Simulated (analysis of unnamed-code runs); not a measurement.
# Gap states of Ga_Pt in a monolayer of PtSe₂

Ga on a Pt site (Ga_Pt) in a single layer of PtSe₂, cut from the P3̄m1 crystal, in a cell of 27 atoms before the defect (PBEsol). None of the levels drawn is filled. Some lines hold two levels or more.

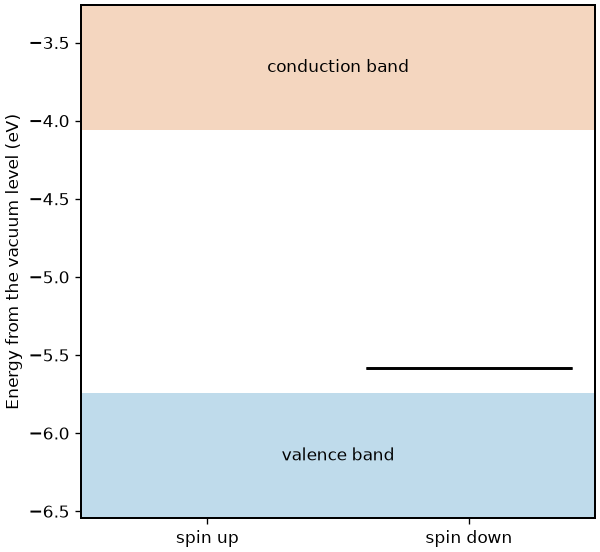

The host's gap runs from 5.75 to 4.06 eV below the vacuum, so it is 1.69 eV wide. Gaps by PBEsol fall short of measured ones as a rule, and spin–orbit coupling, left out here, shifts the band edges too. More than 0.15 eV from its edges the defect has no filled level, and two empty ones, 0.16 eV (spin down) and 0.16 eV (spin down) above the valence edge. With a total moment of 1 μB the two spins have different levels. The neutral defect costs 0.48 eV under Pt-rich and −0.62 eV under Se-rich conditions, with Ga taken from the pure element. Only a total moment of 1 μB was run, so a state with another moment may lie lower. The layer was cut from the bulk crystal; whether it can stand alone isn't tested. These are one-particle levels of the neutral defect at the zone centre; they show where charge could go, not at which Fermi level the charge changes.

Values given without a source come from calculations.

Wall times in the study that this comes from, which may hold more runs than are used here (cutoff 420 eV), all on 4 threads of Arm Neoverse V1, shared host:

| run | level | formula | atoms | k-mesh | wall time |
| --- | --- | --- | --- | --- | --- |
| cell relaxation | PBEsol | PtSe2 | 3 | 10×10×1 | 10 s |
| SCF | PBEsol | PtSe2 | 27 | 1×1×1 | 7.4 s |
| SCF | PBEsol | PtSe2 | 27 | 2×2×1 | 12 s |
| relaxation of atoms | PBEsol | PtSe2 | 27 | 2×2×1 | 2.3 min |
| SCF and bands | PBEsol | PtSe2 | 3 | 6×6×1 | 6.3 s |
| relaxation of atoms | PBEsol, spin-polarised | GaPt8Se18 | 27 | 2×2×1 | 7.7 min |
| SCF | PBEsol, spin-polarised | GaPt8Se18 | 27 | 2×2×1 | 7 min |
